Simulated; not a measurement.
# BH2− (singlet): B3LYP, r2SCAN0, wB97M-V over a scan of the scale of all distances, 6-31++G**

Aim: run BH2− (singlet) with these functionals over a scan of the scale of all distances, and hold them against the top wave-function level at the same points.

Program: an electronic-structure code, Gaussian basis. Level of theory: 6-31++G**, all electrons in the functionals. These are calculated values, not measurements.

To be run: B3LYP, r2SCAN0, wB97M-V, at 0.864; 1.000; 1.130; 1.296; 1.471; 1.720; 2.033; 2.447.

14 further runs of the same task are left out: 9 that didn't finish, 5 set aside as unsound or not needed.

### 1 What is computed

The geometry derives from a PBE0/def2-TZVPD stationary point (not a proven minimum). All distances are scaled together.

3 atoms, charge -1, spin multiplicity 1.

Atoms are counted from 1 here; the program's logs count them from 0.

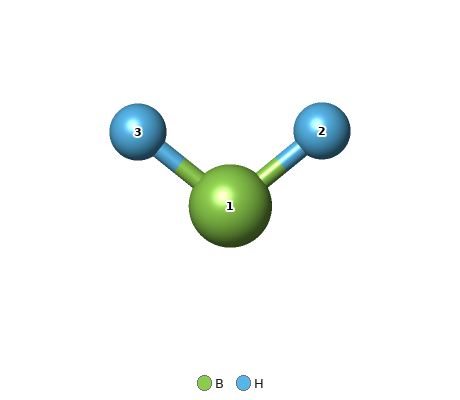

The structure; boron green, hydrogen blue; atoms are numbered from 1 in the order of the file.

No dispersion term is added; wB97M-V holds VV10 nonlocal correlation. B3LYP takes the VWN-RPA correlation.

The geometry shown and the zero of energy belong to the point 1.000. The yardstick, FCI, and other wave-function levels (R restricted, U unrestricted, valence and pair active spaces) come from earlier runs.

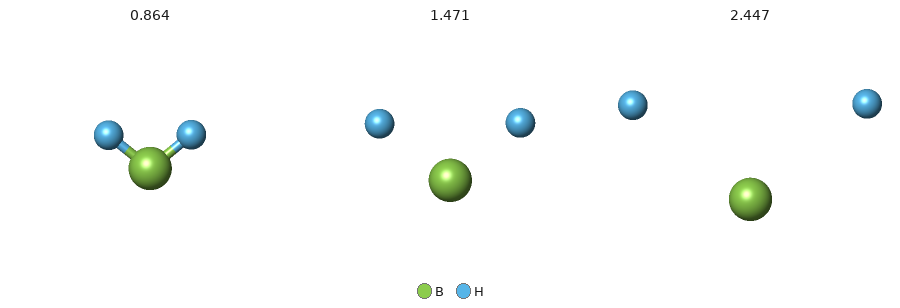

Three points of the scan; sticks are drawn by distance.

### 2 B3LYP, 0.864

Input file in.yaml:

```yaml
crystal:
  periodic: [false, false, false]
  atoms:
    - {symbol: B, position_ang: [0.000000, -0.106590, 0.000000]}
    - {symbol: H, position_ang: [0.000000, 0.571634, -0.837282]}
    - {symbol: H, position_ang: [0.000000, 0.571634, 0.837282]}
basis:
  gaussian: {orbitals: "6-31++G**"}
total_charge: -1
magnetization: {spin_polarized: true, initial_magnetization: 0}
hamiltonian: {xc: {name: B3LYP}}
```

Launch:

```
$ dft run in.yaml --threads 1 --pin off --events-out ev --progress --plain --max-ram 2393MiB
```

Log (excerpt; [...] marks lines left out):

```text
Functional definition: B3LYP
  name "B3LYP"
  cite "Stephens, Devlin, Chabalowski & Frisch, J. Phys. Chem. 98, 11623 (1994) doi:10.1021/j100096a001"
  cite "Becke, Phys. Rev. A 38, 3098 (1988) doi:10.1103/PhysRevA.38.3098"
  cite "Lee, Yang & Parr, Phys. Rev. B 37, 785 (1988) doi:10.1103/PhysRevB.37.785"
  cite "Vosko, Wilk & Nusair, Can. J. Phys. 58, 1200 (1980) doi:10.1139/p80-159"
[...]
301 factors; their error is unknown
[...]
mean field -705.42533343 eV, -25.9239028489 hartree, gradient 2.1e-5 eV, S^2 0.496547; 8 other end points of the search recorded, 0 dependent functions left out
reference -705.42550542 eV, -25.9239091695 hartree; 4, 4 occupied and 27, 27 virtual orbitals, 301 factors
Total energy: -705.42550542 eV, -25.9239091695 hartree
```

Wall time 1.9 s (1 thread of Arm Neoverse V1, shared host).

From the report: ⟨S²⟩ of the determinant 0.497 (pure singlet: 0.00).

### 3 B3LYP, 1.000

Input file in.yaml:

```yaml
crystal:
  periodic: [false, false, false]
  atoms:
    - {symbol: B, position_ang: [0.000000, -0.123368, 0.000000]}
    - {symbol: H, position_ang: [0.000000, 0.661614, -0.969076]}
    - {symbol: H, position_ang: [0.000000, 0.661614, 0.969076]}
basis:
  gaussian: {orbitals: "6-31++G**"}
total_charge: -1
magnetization: {spin_polarized: true, initial_magnetization: 0}
hamiltonian: {xc: {name: B3LYP}}
```

Launched as before.

Log (excerpt; [...] marks lines left out):

```text
Functional definition: B3LYP
  name "B3LYP"
  cite "Stephens, Devlin, Chabalowski & Frisch, J. Phys. Chem. 98, 11623 (1994) doi:10.1021/j100096a001"
  cite "Becke, Phys. Rev. A 38, 3098 (1988) doi:10.1103/PhysRevA.38.3098"
  cite "Lee, Yang & Parr, Phys. Rev. B 37, 785 (1988) doi:10.1103/PhysRevB.37.785"
  cite "Vosko, Wilk & Nusair, Can. J. Phys. 58, 1200 (1980) doi:10.1139/p80-159"
[...]
301 factors; their error is unknown
[...]
mean field -706.08555211 eV, -25.9481654381 hartree, gradient 6.3e-6 eV, S^2 0.394651; 5 other end points of the search recorded, 0 dependent functions left out
reference -706.08571850 eV, -25.9481715528 hartree; 4, 4 occupied and 27, 27 virtual orbitals, 301 factors
Total energy: -706.08571850 eV, -25.9481715528 hartree
```

Wall time 1 s (1 thread of Arm Neoverse V1, shared host).

From the report: ⟨S²⟩ of the determinant 0.395 (pure singlet: 0.00).

### 4 B3LYP, 1.130

Input file in.yaml:

```yaml
crystal:
  periodic: [false, false, false]
  atoms:
    - {symbol: B, position_ang: [0.000000, -0.139406, 0.000000]}
    - {symbol: H, position_ang: [0.000000, 0.747624, -1.095056]}
    - {symbol: H, position_ang: [0.000000, 0.747624, 1.095056]}
basis:
  gaussian: {orbitals: "6-31++G**"}
total_charge: -1
magnetization: {spin_polarized: true, initial_magnetization: 0}
hamiltonian: {xc: {name: B3LYP}}
```

Same command.

Log (excerpt; [...] marks lines left out):

```text
Functional definition: B3LYP
  name "B3LYP"
  cite "Stephens, Devlin, Chabalowski & Frisch, J. Phys. Chem. 98, 11623 (1994) doi:10.1021/j100096a001"
  cite "Becke, Phys. Rev. A 38, 3098 (1988) doi:10.1103/PhysRevA.38.3098"
  cite "Lee, Yang & Parr, Phys. Rev. B 37, 785 (1988) doi:10.1103/PhysRevB.37.785"
  cite "Vosko, Wilk & Nusair, Can. J. Phys. 58, 1200 (1980) doi:10.1139/p80-159"
[...]
301 factors; their error is unknown
[...]
mean field -705.74265453 eV, -25.9355641846 hartree, gradient 1.2e-5 eV, S^2 0.274834; 4 other end points of the search recorded, 0 dependent functions left out
reference -705.74282343 eV, -25.9355703913 hartree; 4, 4 occupied and 27, 27 virtual orbitals, 301 factors
Total energy: -705.74282343 eV, -25.9355703913 hartree
```

Wall time 1.4 s (1 thread of Arm Neoverse V1, shared host).

From the report: ⟨S²⟩ of the determinant 0.275 (pure singlet: 0.00).

From 1.000: +7.9 kcal/mol.

### 5 B3LYP, 1.296

Input file in.yaml:

```yaml
crystal:
  periodic: [false, false, false]
  atoms:
    - {symbol: B, position_ang: [0.000000, -0.159885, 0.000000]}
    - {symbol: H, position_ang: [0.000000, 0.857451, -1.255922]}
    - {symbol: H, position_ang: [0.000000, 0.857451, 1.255922]}
basis:
  gaussian: {orbitals: "6-31++G**"}
total_charge: -1
magnetization: {spin_polarized: true, initial_magnetization: 0}
hamiltonian: {xc: {name: B3LYP}}
```

Launched as before.

Log (excerpt; [...] marks lines left out):

```text
Functional definition: B3LYP
  name "B3LYP"
  cite "Stephens, Devlin, Chabalowski & Frisch, J. Phys. Chem. 98, 11623 (1994) doi:10.1021/j100096a001"
  cite "Becke, Phys. Rev. A 38, 3098 (1988) doi:10.1103/PhysRevA.38.3098"
  cite "Lee, Yang & Parr, Phys. Rev. B 37, 785 (1988) doi:10.1103/PhysRevB.37.785"
  cite "Vosko, Wilk & Nusair, Can. J. Phys. 58, 1200 (1980) doi:10.1139/p80-159"
[...]
301 factors; their error is unknown
[...]
mean field -704.86290466 eV, -25.9032339732 hartree, gradient 1.2e-5 eV, S^2 0.100061; 4 other end points of the search recorded, 0 dependent functions left out
reference -704.86308183 eV, -25.9032404838 hartree; 4, 4 occupied and 27, 27 virtual orbitals, 301 factors
Total energy: -704.86308183 eV, -25.9032404838 hartree
```

It took 1.4 s on 1 thread of Arm Neoverse V1, shared host.

From the report: ⟨S²⟩ of the determinant 0.100 (pure singlet: 0.00).

From 1.000: +28.2 kcal/mol.

### 6 B3LYP, 1.471

Input file in.yaml:

```yaml
crystal:
  periodic: [false, false, false]
  atoms:
    - {symbol: B, position_ang: [0.000000, -0.181475, 0.000000]}
    - {symbol: H, position_ang: [0.000000, 0.973234, -1.425511]}
    - {symbol: H, position_ang: [0.000000, 0.973234, 1.425511]}
basis:
  gaussian: {orbitals: "6-31++G**"}
total_charge: -1
magnetization: {spin_polarized: true, initial_magnetization: 0}
hamiltonian: {xc: {name: B3LYP}}
```

The command is unchanged.

Log (excerpt; [...] marks lines left out):

```text
Functional definition: B3LYP
  name "B3LYP"
  cite "Stephens, Devlin, Chabalowski & Frisch, J. Phys. Chem. 98, 11623 (1994) doi:10.1021/j100096a001"
  cite "Becke, Phys. Rev. A 38, 3098 (1988) doi:10.1103/PhysRevA.38.3098"
  cite "Lee, Yang & Parr, Phys. Rev. B 37, 785 (1988) doi:10.1103/PhysRevB.37.785"
  cite "Vosko, Wilk & Nusair, Can. J. Phys. 58, 1200 (1980) doi:10.1139/p80-159"
[...]
301 factors; their error is unknown
[...]
mean field -703.90322146 eV, -25.8679662658 hartree, gradient 4.4e-6 eV, S^2 0.000000; 1 other end points of the search recorded, 0 dependent functions left out
reference -703.90340721 eV, -25.8679730922 hartree; 4, 4 occupied and 27, 27 virtual orbitals, 301 factors
Total energy: -703.90340721 eV, -25.8679730922 hartree
```

Wall time 0.81 s (1 thread of Arm Neoverse V1, shared host).

From the report: ⟨S²⟩ of the determinant 0.000 (pure singlet: 0.00).

From 1.000: +50.3 kcal/mol.

### 7 B3LYP, 1.720

Input file in.yaml:

```yaml
crystal:
  periodic: [false, false, false]
  atoms:
    - {symbol: B, position_ang: [0.000000, -0.212193, 0.000000]}
    - {symbol: H, position_ang: [0.000000, 1.137976, -1.666811]}
    - {symbol: H, position_ang: [0.000000, 1.137976, 1.666811]}
basis:
  gaussian: {orbitals: "6-31++G**"}
total_charge: -1
magnetization: {spin_polarized: true, initial_magnetization: 0}
hamiltonian: {xc: {name: B3LYP}}
```

The command is unchanged.

Log (excerpt; [...] marks lines left out):

```text
Functional definition: B3LYP
  name "B3LYP"
  cite "Stephens, Devlin, Chabalowski & Frisch, J. Phys. Chem. 98, 11623 (1994) doi:10.1021/j100096a001"
  cite "Becke, Phys. Rev. A 38, 3098 (1988) doi:10.1103/PhysRevA.38.3098"
  cite "Lee, Yang & Parr, Phys. Rev. B 37, 785 (1988) doi:10.1103/PhysRevB.37.785"
  cite "Vosko, Wilk & Nusair, Can. J. Phys. 58, 1200 (1980) doi:10.1139/p80-159"
[...]
301 factors; their error is unknown
[...]
mean field -702.73721671 eV, -25.8251163818 hartree, gradient 1.1e-6 eV, S^2 0.000000; 3 other end points of the search recorded, 0 dependent functions left out
reference -702.73740585 eV, -25.8251233324 hartree; 4, 4 occupied and 27, 27 virtual orbitals, 301 factors
Total energy: -702.73740585 eV, -25.8251233324 hartree
```

It took 0.87 s on 1 thread of Arm Neoverse V1, shared host.

From the report: ⟨S²⟩ of the determinant 0.000 (pure singlet: 0.00).

From 1.000: +77.2 kcal/mol.

### 8 B3LYP, 2.033

Input file in.yaml:

```yaml
crystal:
  periodic: [false, false, false]
  atoms:
    - {symbol: B, position_ang: [0.000000, -0.250808, 0.000000]}
    - {symbol: H, position_ang: [0.000000, 1.345061, -1.970132]}
    - {symbol: H, position_ang: [0.000000, 1.345061, 1.970132]}
basis:
  gaussian: {orbitals: "6-31++G**"}
total_charge: -1
magnetization: {spin_polarized: true, initial_magnetization: 0}
hamiltonian: {xc: {name: B3LYP}}
```

Launched as before.

Log (excerpt; [...] marks lines left out):

```text
Functional definition: B3LYP
  name "B3LYP"
  cite "Stephens, Devlin, Chabalowski & Frisch, J. Phys. Chem. 98, 11623 (1994) doi:10.1021/j100096a001"
  cite "Becke, Phys. Rev. A 38, 3098 (1988) doi:10.1103/PhysRevA.38.3098"
  cite "Lee, Yang & Parr, Phys. Rev. B 37, 785 (1988) doi:10.1103/PhysRevB.37.785"
  cite "Vosko, Wilk & Nusair, Can. J. Phys. 58, 1200 (1980) doi:10.1139/p80-159"
[...]
301 factors; their error is unknown
[...]
mean field -701.59075879 eV, -25.7829848302 hartree, gradient 5.9e-6 eV, S^2 0.070763; 6 other end points of the search recorded, 0 dependent functions left out
reference -701.59095966 eV, -25.7829922121 hartree; 4, 4 occupied and 27, 27 virtual orbitals, 301 factors
Total energy: -701.59095966 eV, -25.7829922121 hartree
```

Run time: 1.5 s. Hardware: 1 thread of Arm Neoverse V1, shared host.

From the report: ⟨S²⟩ of the determinant 0.071 (pure singlet: 0.00).

From 1.000: +103.7 kcal/mol.

### 9 B3LYP, 2.447

Input file in.yaml:

```yaml
crystal:
  periodic: [false, false, false]
  atoms:
    - {symbol: B, position_ang: [0.000000, -0.301882, 0.000000]}
    - {symbol: H, position_ang: [0.000000, 1.618969, -2.371329]}
    - {symbol: H, position_ang: [0.000000, 1.618969, 2.371329]}
basis:
  gaussian: {orbitals: "6-31++G**"}
total_charge: -1
magnetization: {spin_polarized: true, initial_magnetization: 0}
hamiltonian: {xc: {name: B3LYP}}
```

Launched as before.

Log (excerpt; [...] marks lines left out):

```text
Functional definition: B3LYP
  name "B3LYP"
  cite "Stephens, Devlin, Chabalowski & Frisch, J. Phys. Chem. 98, 11623 (1994) doi:10.1021/j100096a001"
  cite "Becke, Phys. Rev. A 38, 3098 (1988) doi:10.1103/PhysRevA.38.3098"
  cite "Lee, Yang & Parr, Phys. Rev. B 37, 785 (1988) doi:10.1103/PhysRevB.37.785"
  cite "Vosko, Wilk & Nusair, Can. J. Phys. 58, 1200 (1980) doi:10.1139/p80-159"
[...]
301 factors; their error is unknown
[...]
mean field -700.71635883 eV, -25.7508512244 hartree, gradient 4.2e-6 eV, S^2 0.726401; 11 other end points of the search recorded, 0 dependent functions left out
reference -700.71657927 eV, -25.7508593255 hartree; 4, 4 occupied and 27, 27 virtual orbitals, 301 factors
Total energy: -700.71657927 eV, -25.7508593255 hartree
```

Run time: 2.3 s. Hardware: 1 thread of Arm Neoverse V1, shared host.

From the report: ⟨S²⟩ of the determinant 0.726 (pure singlet: 0.00). The determinant is far from a pure spin state, so its energy mixes those of several spin states (harmless only where they are near-degenerate, as at dissociation).

From 1.000: +123.8 kcal/mol.

### 10 r2SCAN0, 0.864

Input file in.yaml:

```yaml
crystal:
  periodic: [false, false, false]
  atoms:
    - {symbol: B, position_ang: [0.000000, -0.106590, 0.000000]}
    - {symbol: H, position_ang: [0.000000, 0.571634, -0.837282]}
    - {symbol: H, position_ang: [0.000000, 0.571634, 0.837282]}
basis:
  gaussian: {orbitals: "6-31++G**"}
total_charge: -1
magnetization: {spin_polarized: true, initial_magnetization: 0}
hamiltonian: {xc: {name: r2SCAN0}}
```

The command is unchanged.

Log (excerpt; [...] marks lines left out):

```text
Functional definition: r2SCAN0
  name "r2SCAN0"
  cite "Bursch, Neugebauer, Ehlert & Grimme, J. Chem. Phys. 156, 134105 (2022) doi:10.1063/5.0086040"
  cite "Furness, Kaplan, Ning, Perdew & Sun, J. Phys. Chem. Lett. 11, 8208 (2020) doi:10.1021/acs.jpclett.0c02405"
  cite "Furness, Kaplan, Ning, Perdew & Sun, J. Phys. Chem. Lett. 11, 9248 (2020) doi:10.1021/acs.jpclett.0c03077"
  parent r2scan
[...]
301 factors; their error is unknown
[...]
mean field -704.52978630 eV, -25.8909920989 hartree, gradient 1.2e-5 eV, S^2 0.708875; 4 other end points of the search recorded, 0 dependent functions left out
reference -704.52981016 eV, -25.8909929760 hartree; 4, 4 occupied and 27, 27 virtual orbitals, 301 factors
Total energy: -704.52981016 eV, -25.8909929760 hartree
```

Wall time 2.6 s (1 thread of Arm Neoverse V1, shared host).

From the report: ⟨S²⟩ of the determinant 0.709 (pure singlet: 0.00). The determinant is far from a pure spin state, so its energy mixes those of several spin states (harmless only where they are near-degenerate, as at dissociation).

### 11 r2SCAN0, 1.000

Input file in.yaml:

```yaml
crystal:
  periodic: [false, false, false]
  atoms:
    - {symbol: B, position_ang: [0.000000, -0.123368, 0.000000]}
    - {symbol: H, position_ang: [0.000000, 0.661614, -0.969076]}
    - {symbol: H, position_ang: [0.000000, 0.661614, 0.969076]}
basis:
  gaussian: {orbitals: "6-31++G**"}
total_charge: -1
magnetization: {spin_polarized: true, initial_magnetization: 0}
hamiltonian: {xc: {name: r2SCAN0}}
```

The command is unchanged.

Log (excerpt; [...] marks lines left out):

```text
Functional definition: r2SCAN0
  name "r2SCAN0"
  cite "Bursch, Neugebauer, Ehlert & Grimme, J. Chem. Phys. 156, 134105 (2022) doi:10.1063/5.0086040"
  cite "Furness, Kaplan, Ning, Perdew & Sun, J. Phys. Chem. Lett. 11, 8208 (2020) doi:10.1021/acs.jpclett.0c02405"
  cite "Furness, Kaplan, Ning, Perdew & Sun, J. Phys. Chem. Lett. 11, 9248 (2020) doi:10.1021/acs.jpclett.0c03077"
  parent r2scan
[...]
301 factors; their error is unknown
[...]
mean field -705.17401462 eV, -25.9146670533 hartree, gradient 2.6e-5 eV, S^2 0.659006; 4 other end points of the search recorded, 0 dependent functions left out
reference -705.17403867 eV, -25.9146679369 hartree; 4, 4 occupied and 27, 27 virtual orbitals, 301 factors
Total energy: -705.17403867 eV, -25.9146679369 hartree
```

Wall time 2.1 s (1 thread of Arm Neoverse V1, shared host).

From the report: ⟨S²⟩ of the determinant 0.659 (pure singlet: 0.00). The determinant is far from a pure spin state, so its energy mixes those of several spin states (harmless only where they are near-degenerate, as at dissociation).

[end of part 1 of 3]
